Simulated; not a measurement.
**Geometry relaxation of GeAsNH8**

GeAsNH8, computed with RKS PBE0-D4/def2-SVP.

The input holds or restrains some coordinates.

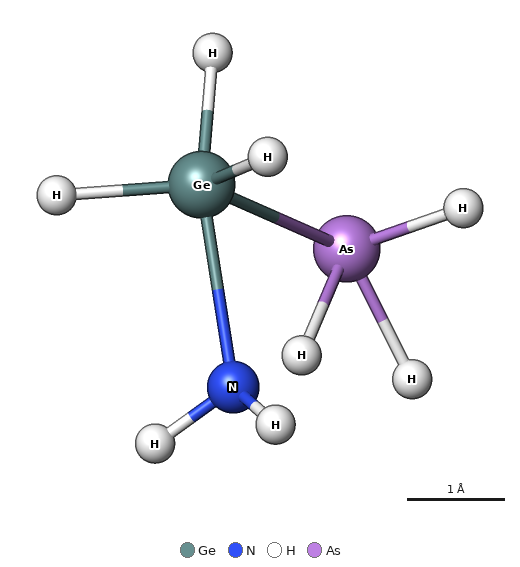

The starting structure (ball-and-stick view, seen at a tilt). Sticks mark near contacts. Bond lengths as drawn: As–Ge 2.82 Å, As–H 1.51 to 1.78 Å, Ge–H 1.51 to 1.56 Å, Ge–N 2.13 Å and H–N 1.02 Å.

### Key numbers

- outcome: converged under the restraints of the input
- total energy: −118945.8486 eV
- mean-field energy: −118945.6559 eV
- dispersion energy: −0.1927 eV
- SCF solution under orbital rotations: stable
- largest force (length of the vector) at the end, held atoms and coordinates included: 2.066 eV/Å
- dipole moment: 3.94 D
- hardware: 8 threads of Arm Neoverse V1, 23 GiB of memory available, shared host
- wall time: 23 s (CPU time 2.4 min)
- peak memory: 0.33 GiB

### Input
```yaml
crystal:
  periodic: [false, false, false]
  atoms:
    - {symbol: Ge, position_ang: [-1.107300, -0.338400, 0.493500]}
    - {symbol: N, position_ang: [0.987500, -0.366500, 0.863100]}
    - {symbol: H, position_ang: [-1.367800, 0.701400, 1.561800]}
    - {symbol: H, position_ang: [-1.335200, -1.731300, 1.049700]}
    - {symbol: H, position_ang: [-2.342300, -0.170100, -0.437600]}
    - {symbol: H, position_ang: [0.922400, 0.077800, -0.436500]}
    - {symbol: As, position_ang: [0.070500, 0.386800, -1.963700]}
    - {symbol: H, position_ang: [1.378900, 0.191900, 1.617900]}
    - {symbol: H, position_ang: [1.403700, -1.289800, 0.945700]}
    - {symbol: H, position_ang: [-0.159800, 1.812400, -1.536900]}
    - {symbol: H, position_ang: [1.549400, 0.725700, -2.157000]}
basis:
  gaussian: {orbitals: def2-SVP}
hamiltonian: {xc: pbe0, dispersion: d4}
relax: {f_tol: 0.04, max_steps: 150, escape_saddle: false, constraints: [{distance: [0, 6]}, {distance: [1, 5]}, {distance: [0, 1]}, {distance: [5, 6]}]}
```

Run as:
```bash
dft run in.yaml --threads 8 --pin off --events-out ev --progress --plain --max-ram 19148MiB
```

### Output
```
Functional definition: PBE0
  name "PBE0"
  cite "Adamo & Barone, J. Chem. Phys. 110, 6158 (1999) doi:10.1063/1.478522"
  cite "Perdew, Burke & Ernzerhof, Phys. Rev. Lett. 77, 3865 (1996) doi:10.1103/PhysRevLett.77.3865"
  parent pbe
  parameter a = 0.25
  parameter kappa = 0.804
  parameter beta = 0.06672455060314922
  exchange = (1 - a)*pbe_x(kappa = kappa, mu = beta*pi^2/3) + a*exact_x
  correlation = pbe_c(beta = beta)
1277 factors; integrals over basis functions are off by at most 3.5e-4 eV
mean field evaluation 1: about -118940.6736 eV, gradient 4.8e1 eV
mean field evaluation 2: about -118929.2489 eV, gradient 8.1e1 eV
mean field evaluation 4: about -118945.0996 eV, gradient 3.2e0 eV
mean field evaluation 8: about -118945.1330 eV, gradient 4.1e-2 eV
mean field evaluation 16: about -118945.1331 eV, gradient 1.2e-5 eV
mean field -118945.13305416 eV, -4371.1530158334 hartree, gradient 1.2e-5 eV, S^2 0.000000; 0 other end points of the search recorded, 0 dependent functions left out
the calculation of the forces begins
reference -118945.13308239 eV, -4371.1530168710 hartree; 40, 40 occupied and 78, 78 virtual orbitals, 1277 factors
relax step   1: F+E_penalty+E_count = -118945.32668903 eV  Δ(F+E_penalty+E_count) = +0.000e0 eV  max|allowed force component| = 5.293e-1 eV/Å  Δτ_max = 0.0000 Å  (26 SCF iters, accepted)
  distance Ge 0 - As 6 held at 2.819745 Å   reaction = -4.4033e-1 eV/Å
  distance N 1 - H 5 held at 1.374991 Å   reaction = +1.5945e0 eV/Å
  distance Ge 0 - N 1 held at 2.127341 Å   reaction = +6.0827e-1 eV/Å
  distance H 5 - As 6 held at 1.775825 Å   reaction = -7.5060e-1 eV/Å
these checks for a lower state are left out or cut short: starts, cluster_reference, orbital_swaps, neighbouring_geometries, increment
1277 factors; integrals over basis functions are off by at most 3.5e-4 eV
mean field -118945.23128435 eV, -4371.1566257263 hartree, gradient 5.2e-6 eV, S^2 0.000000; 0 other end points of the search recorded, 0 dependent functions left out
[... from here on the field's lines of each further geometry are left out, up to the last ...]
relax step   2: F+E_penalty+E_count = -118945.42563314 eV  Δ(F+E_penalty+E_count) = -9.894e-2 eV  max|allowed force component| = 2.839e-1 eV/Å  Δτ_max = 0.1957 Å  (29 SCF iters, accepted)
relax step   3: F+E_penalty+E_count = -118945.44576904 eV  Δ(F+E_penalty+E_count) = -2.014e-2 eV  max|allowed force component| = 1.663e-1 eV/Å  Δτ_max = 0.0522 Å  (27 SCF iters, accepted)
relax step   4: F+E_penalty+E_count = -118945.47369762 eV  Δ(F+E_penalty+E_count) = -2.793e-2 eV  max|allowed force component| = 2.448e-1 eV/Å  Δτ_max = 0.1541 Å  (29 SCF iters, accepted)
relax step   5: F+E_penalty+E_count = -118945.48335208 eV  Δ(F+E_penalty+E_count) = -9.654e-3 eV  max|allowed force component| = 1.941e-1 eV/Å  Δτ_max = 0.1868 Å  (30 SCF iters, accepted)
relax step   6: F+E_penalty+E_count = -118945.49090484 eV  Δ(F+E_penalty+E_count) = -7.553e-3 eV  max|allowed force component| = 3.065e-1 eV/Å  Δτ_max = 0.2000 Å  (28 SCF iters, accepted)
relax step   7: F+E_penalty+E_count = -118945.53946828 eV  Δ(F+E_penalty+E_count) = -4.856e-2 eV  max|allowed force component| = 2.192e-1 eV/Å  Δτ_max = 0.2000 Å  (27 SCF iters, accepted)
relax step   8: F+E_penalty+E_count = -118945.59088781 eV  Δ(F+E_penalty+E_count) = -5.142e-2 eV  max|allowed force component| = 4.232e-1 eV/Å  Δτ_max = 0.1984 Å  (29 SCF iters, accepted)
relax step   9: F+E_penalty+E_count = -118945.65572006 eV  Δ(F+E_penalty+E_count) = -6.483e-2 eV  max|allowed force component| = 4.965e-1 eV/Å  Δτ_max = 0.1968 Å  (29 SCF iters, accepted)
relax step  10: F+E_penalty+E_count = -118945.73322097 eV  Δ(F+E_penalty+E_count) = -7.750e-2 eV  max|allowed force component| = 4.347e-1 eV/Å  Δτ_max = 0.1957 Å  (29 SCF iters, accepted)
relax step  11: F+E_penalty+E_count = -118945.81211583 eV  Δ(F+E_penalty+E_count) = -7.889e-2 eV  max|allowed force component| = 1.980e-1 eV/Å  Δτ_max = 0.2000 Å  (29 SCF iters, accepted)
relax step  12: F+E_penalty+E_count = -118945.84103284 eV  Δ(F+E_penalty+E_count) = -2.892e-2 eV  max|allowed force component| = 1.830e-1 eV/Å  Δτ_max = 0.1997 Å  (27 SCF iters, accepted)
relax step  13: F+E_penalty+E_count = -118945.75676753 eV  Δ(F+E_penalty+E_count) = +8.427e-2 eV  max|allowed force component| = 6.584e-1 eV/Å  Δτ_max = 0.1448 Å  (28 SCF iters, rejected (line search))
relax step  14: F+E_penalty+E_count = -118945.84710340 eV  Δ(F+E_penalty+E_count) = -6.071e-3 eV  max|allowed force component| = 4.737e-2 eV/Å  Δτ_max = 0.0722 Å  (25 SCF iters, accepted)
relax step  15: F+E_penalty+E_count = -118945.84826283 eV  Δ(F+E_penalty+E_count) = -1.159e-3 eV  max|allowed force component| = 4.763e-2 eV/Å  Δτ_max = 0.0223 Å  (25 SCF iters, accepted)
the calculation of the forces begins
reference -118945.65586131 eV, -4371.1722286420 hartree; 40, 40 occupied and 78, 78 virtual orbitals, 1277 factors
relax step  16: F+E_penalty+E_count = -118945.84852221 eV  Δ(F+E_penalty+E_count) = -2.594e-4 eV  max|allowed force component| = 1.403e-2 eV/Å  Δτ_max = 0.0310 Å  (25 SCF iters, accepted)
  distance Ge 0 - As 6 held at 2.819745 Å   reaction = -1.2934e0 eV/Å
  distance N 1 - H 5 held at 1.374991 Å   reaction = -1.7321e-1 eV/Å
  distance Ge 0 - N 1 held at 2.127341 Å   reaction = +2.0005e0 eV/Å
  distance H 5 - As 6 held at 1.775825 Å   reaction = -2.2503e-2 eV/Å
1277 factors; integrals over basis functions are off by at most 3.8e-4 eV
mean field evaluation 128: about -118945.6558 eV, gradient 1.9e-4 eV
```

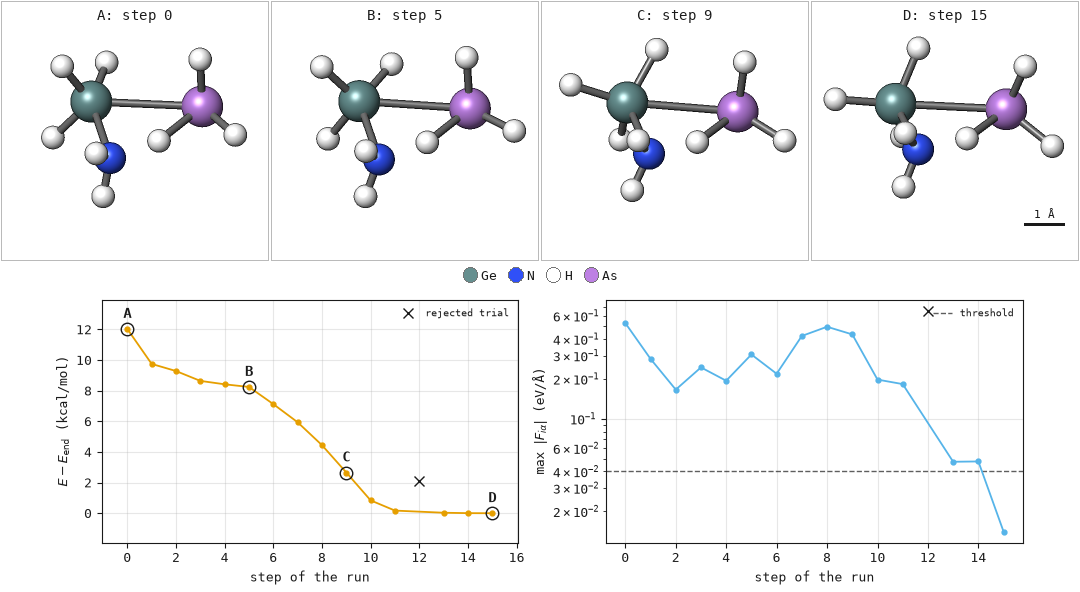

Frames of the restrained relaxation (ball-and-stick view, seen at a tilt) above the curves, on which the letters mark them (the first geometry is step 0 here and step 1 in the log).

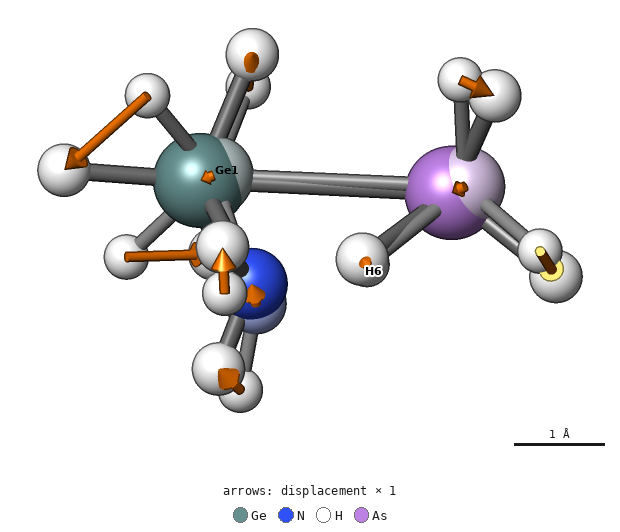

Start (faint) and end (solid) with the displacements as orange arrows, at true length (ball-and-stick view, seen at a tilt). The two geometries are laid on each other by the best rigid fit. The largest move after the best rigid fit is that of H3, 1.41 Å. Largest moves by element: H 1.41 Å, N 0.32 Å, As 0.19 Å, Ge 0.16 Å. Distances before and after: Ge1–H3 1.513 → 1.559 Å, Ge1–H5 1.556 → 1.528 Å, As7–H10 1.506 → 1.524 Å, Ge1–H4 1.517 → 1.525 Å. Among the angles that change: H3–Ge1–As7 120.7° → 170.9°, H4–Ge1–As7 128.2° → 80.6°, N2–Ge1–H5 152.5° → 110.0°. The energy falls by 12.0 kcal/mol in 15 geometry steps. Largest force component left free by the constraints: 0.53 eV/Å at the start, 0.014 eV/Å at the end. The line search rejected the trial step at point 12 (counted from 0) and went back. (Atoms are counted from 1 in the order of the input.)

```
mean field -118945.65583301 eV, -4371.1722276018 hartree, gradient 5.3e-5 eV, S^2 0.000000; 1 other end points of the search recorded, 0 dependent functions left out
the calculation of the forces begins
reference -118945.65586131 eV, -4371.1722286420 hartree; 40, 40 occupied and 78, 78 virtual orbitals, 1277 factors
Total energy: -118945.84855051 eV, -4371.1793098395 hartree
Atom 0 at    -1.110120    -0.367694     0.661493 Å, force     1.454702     0.018767     1.466639 eV/Å
Atom 1 at     0.971998    -0.080326     0.989795 Å, force    -1.950938    -0.311049    -0.139435 eV/Å
Atom 2 at    -1.568770    -0.495118     2.145838 Å, force     0.000027    -0.001764     0.004144 eV/Å
Atom 3 at    -1.346472    -1.713916    -0.014874 Å, force     0.000500     0.001032    -0.002643 eV/Å
Atom 4 at    -1.733844     0.913470     0.110695 Å, force     0.000208     0.001512     0.000428 eV/Å
Atom 5 at     0.917300     0.132259    -0.367561 Å, force     0.002225     0.034547    -0.149919 eV/Å
Atom 6 at    -0.016708     0.191495    -1.876757 Å, force     0.497021     0.251356    -1.188212 eV/Å
Atom 7 at     1.154204     0.675667     1.656227 Å, force     0.001524     0.003157     0.003570 eV/Å
Atom 8 at     1.410313    -0.933984     1.348114 Å, force     0.000429     0.008563    -0.002475 eV/Å
Atom 9 at     0.086627     1.711337    -1.933057 Å, force    -0.002546    -0.001535     0.009625 eV/Å
Atom 10 at     1.235472    -0.033290    -2.719914 Å, force    -0.003152    -0.004586    -0.001721 eV/Å
Dipole moment:     0.147605    -0.105402     0.800341 e Å
```

### Trajectory as extended XYZ (Å, eV, eV/Å), 10 of the 16 frames kept, from step=1 to step=16
```
11
Properties=species:S:1:pos:R:3:forces:R:3 step=1 energy=-118945.32669
Ge   -1.1073   -0.3384    0.4935    0.4490  -0.1102   0.5269
N     0.9875   -0.3665    0.8631   -0.6077   0.4591  -1.7667
H    -1.3678    0.7014    1.5618   -0.0193   0.4450   0.4074
H    -1.3352   -1.7313    1.0497    0.0002  -0.5293   0.1472
H    -2.3423   -0.1701   -0.4376    0.2642   0.1191  -0.4508
H     0.9224    0.0778   -0.4365    0.3854  -0.5682   2.0529
As    0.0705    0.3868   -1.9637   -0.3079  -0.0217  -1.1528
H     1.3789    0.1919    1.6179   -0.0614   0.3604   0.2111
H     1.4037   -1.2898    0.9457    0.0006  -0.4023  -0.0769
H    -0.1598    1.8124   -1.5369   -0.2551   0.3669   0.1019
H     1.5494    0.7257   -2.1570    0.1521  -0.1189  -0.0001
11
Properties=species:S:1:pos:R:3:forces:R:3 step=3 energy=-118945.44577
Ge   -1.0932   -0.3319    0.5320    0.4955  -0.1960   0.7137
N     1.0069   -0.3808    0.8677   -0.8977   0.3575  -1.1781
H    -1.3566    0.7417    1.6081   -0.0205  -0.0069   0.0191
H    -1.3313   -1.7682    1.0485   -0.0531   0.0123  -0.0120
H    -2.1822   -0.1129   -0.5678    0.1663   0.0138   0.1140
H     0.8889    0.0693   -0.4261    0.3251  -0.4934   1.5533
As    0.0352    0.3826   -1.9514    0.1944   0.2182  -1.0300
H     1.3659    0.2009    1.6312   -0.0510   0.0352  -0.0498
H     1.3975   -1.3220    0.9660   -0.0504  -0.0019  -0.0269
H    -0.2568    1.8209   -1.5281   -0.0414  -0.0131  -0.0029
H     1.5258    0.7003   -2.1800   -0.0671   0.0743  -0.1004
11
Properties=species:S:1:pos:R:3:forces:R:3 step=4 energy=-118945.47370
Ge   -1.0765   -0.3233    0.5435    0.6679  -0.3411   1.3141
N     1.0208   -0.3997    0.8913   -1.1420   0.2667  -0.9282
H    -1.3663    0.7382    1.6362    0.0163  -0.1003  -0.0617
H    -1.3695   -1.7674    1.0318    0.0055   0.1349  -0.0423
H    -2.0887   -0.0644   -0.5887    0.0017   0.0591  -0.1125
H     0.8836    0.0252   -0.4092    0.3560  -0.3191   1.0323
As    0.0588    0.3552   -1.9468    0.4544   0.4647  -1.1100
H     1.3591    0.2150    1.6416   -0.0421  -0.1271  -0.1213
H     1.3825   -1.3509    1.0283   -0.0596   0.1699   0.0214
H    -0.3111    1.7848   -1.5222   -0.0135  -0.1678  -0.0340
H     1.5073    0.7872   -2.3059   -0.2448  -0.0399   0.0421
11
Properties=species:S:1:pos:R:3:forces:R:3 step=6 energy=-118945.49090
Ge   -1.0778   -0.2866    0.5850    0.8925  -0.6434   1.2813
N     1.0233   -0.3832    0.9037   -1.3468   0.4393  -0.4792
H    -1.4699    0.6033    1.7856    0.0789   0.0090   0.0191
H    -1.3332   -1.7769    0.8924   -0.1061   0.0469  -0.0523
H    -1.9594    0.1119   -0.6069   -0.0983   0.0886   0.0815
H     0.9205    0.0245   -0.4054    0.1657  -0.3473   0.5469
As    0.0530    0.3055   -1.9292    0.6031   0.4486  -1.2084
H     1.3622    0.2521    1.6325    0.0003   0.0446  -0.0414
H     1.3524   -1.3275    1.1308   -0.0897   0.0190  -0.0855
H    -0.3077    1.7395   -1.5246   -0.0141  -0.0988  -0.0704
H     1.4366    0.7373   -2.4638   -0.0856  -0.0065   0.0084
11
Properties=species:S:1:pos:R:3:forces:R:3 step=8 energy=-118945.59089
Ge   -1.0798   -0.3015    0.5995    0.5955  -0.3217   1.3248
N     1.0212   -0.2902    0.9333   -1.3580   0.0917  -0.3014
H    -1.4975    0.2937    1.9975    0.0883  -0.2346  -0.2812
H    -1.3395   -1.8382    0.5451    0.0848   0.4232  -0.0284
H    -1.9711    0.4539   -0.4384    0.3169  -0.1171   0.3428
H     0.9540   -0.0085   -0.4108    0.0645  -0.1227   0.4613
As    0.0581    0.2236   -1.9265    0.4785   0.2857  -1.2646
H     1.3538    0.4192    1.6006   -0.1339  -0.0939  -0.1516
H     1.3384   -1.2109    1.2715   -0.0703   0.2028  -0.1227
H    -0.2584    1.6838   -1.6126    0.0481  -0.0238  -0.0384
H     1.4208    0.5750   -2.5592   -0.1144  -0.0895   0.0593
11
Properties=species:S:1:pos:R:3:forces:R:3 step=9 energy=-118945.65572
Ge   -1.0883   -0.3078    0.6070    0.6891  -0.3076   1.4841
N     1.0107   -0.2427    0.9464   -1.4534   0.0798  -0.2577
H    -1.5088    0.1146    2.0783    0.0699  -0.2135  -0.4472
H    -1.3278   -1.8367    0.4022    0.0675   0.4965  -0.0056
H    -1.9376    0.6003   -0.3422    0.3468  -0.1998   0.3747
H     0.9322    0.0138   -0.4021    0.1080  -0.0992   0.3219
As    0.0414    0.1889   -1.9284    0.4947   0.3696  -1.1979
H     1.3181    0.4840    1.6071   -0.1239  -0.1025  -0.1534
H     1.3535   -1.1490    1.2978   -0.1030   0.1908  -0.1236
H    -0.2016    1.6794   -1.6774    0.0268  -0.1027  -0.0440
H     1.4082    0.4551   -2.5886   -0.1227  -0.1114   0.0487
11
Properties=species:S:1:pos:R:3:forces:R:3 step=11 energy=-118945.81212
Ge   -1.0950   -0.3294    0.6442    1.1803  -0.1342   1.4767
N     0.9991   -0.1470    0.9710   -1.9119  -0.1258  -0.1147
H    -1.5829   -0.2473    2.1348    0.0838  -0.0657  -0.1914
H    -1.3264   -1.7593    0.1258    0.0173   0.1980   0.0610
H    -1.7728    0.8445   -0.0841    0.1364  -0.1021   0.1209
H     0.9270    0.0523   -0.3876    0.0197  -0.0003  -0.0719
As    0.0118    0.1361   -1.9071    0.5605   0.2969  -1.1778
H     1.2502    0.6059    1.6199   -0.0454  -0.0140  -0.0321
H     1.3681   -1.0267    1.3482    0.0115   0.0452  -0.0399
H    -0.1180    1.6540   -1.7955    0.0281  -0.0434  -0.0300
H     1.3390    0.2168   -2.6698   -0.0804  -0.0545  -0.0007
11
Properties=species:S:1:pos:R:3:forces:R:3 step=13 energy=-118945.75677 accepted=F
Ge   -1.0979   -0.3823    0.6617    1.1622   0.7399   1.5017
N     0.9733   -0.0326    0.9987   -1.9825  -0.5082  -0.3820
H    -1.5808   -0.4645    2.1402    0.0325  -0.0786   0.0180
H    -1.3634   -1.7257   -0.0051    0.1161  -0.0750   0.0203
H    -1.7171    0.8932    0.0861   -0.0496  -0.0572  -0.0152
H     0.9013    0.2251   -0.3500    0.1077  -0.3324  -0.1754
As    0.0042    0.1416   -1.8803    0.4730   0.3563  -1.1126
H     1.3120    0.6264    1.6991   -0.3540   0.2307   0.2733
H     1.2827   -0.9571    1.2896    0.5183  -0.2506  -0.1009
H    -0.0064    1.6641   -1.9519   -0.0399   0.0008  -0.0361
H     1.2922    0.0117   -2.6881    0.0163  -0.0256   0.0090
11
Properties=species:S:1:pos:R:3:forces:R:3 step=14 energy=-118945.84710
Ge   -1.1033   -0.3680    0.6586    1.4267  -0.0035   1.4430
N     0.9799   -0.0867    0.9852   -1.9975  -0.3116  -0.0652
H    -1.5659   -0.4759    2.1418   -0.0007  -0.0074   0.0262
H    -1.3528   -1.7209   -0.0041    0.0265   0.0306   0.0055
H    -1.7227    0.9062    0.0914   -0.0183   0.0276  -0.0003
H     0.9117    0.1106   -0.3739    0.0367   0.0396  -0.1909
As   -0.0188    0.1864   -1.8845    0.5095   0.2684  -1.1648
H     1.1591    0.6812    1.6404   -0.0033  -0.0233  -0.0358
H     1.3995   -0.9379    1.3719    0.0338   0.0197  -0.0259
H     0.0699    1.7103   -1.9041   -0.0023  -0.0378   0.0051
H     1.2433   -0.0054   -2.7227   -0.0111  -0.0021   0.0032
11
Properties=species:S:1:pos:R:3:forces:R:3 step=16 energy=-118945.84852
Ge   -1.1101   -0.3677    0.6615    1.4547   0.0188   1.4666
N     0.9720   -0.0803    0.9898   -1.9509  -0.3110  -0.1394
H    -1.5688   -0.4951    2.1458    0.0000  -0.0018   0.0041
H    -1.3465   -1.7139   -0.0149    0.0005   0.0010  -0.0026
H    -1.7338    0.9135    0.1107    0.0002   0.0015   0.0004
H     0.9173    0.1323   -0.3676    0.0022   0.0345  -0.1499
As   -0.0167    0.1915   -1.8768    0.4970   0.2514  -1.1882
H     1.1542    0.6757    1.6562    0.0015   0.0032   0.0036
H     1.4103   -0.9340    1.3481    0.0004   0.0086  -0.0025
H     0.0866    1.7113   -1.9331   -0.0025  -0.0015   0.0096
H     1.2355   -0.0333   -2.7199   -0.0032  -0.0046  -0.0017
```
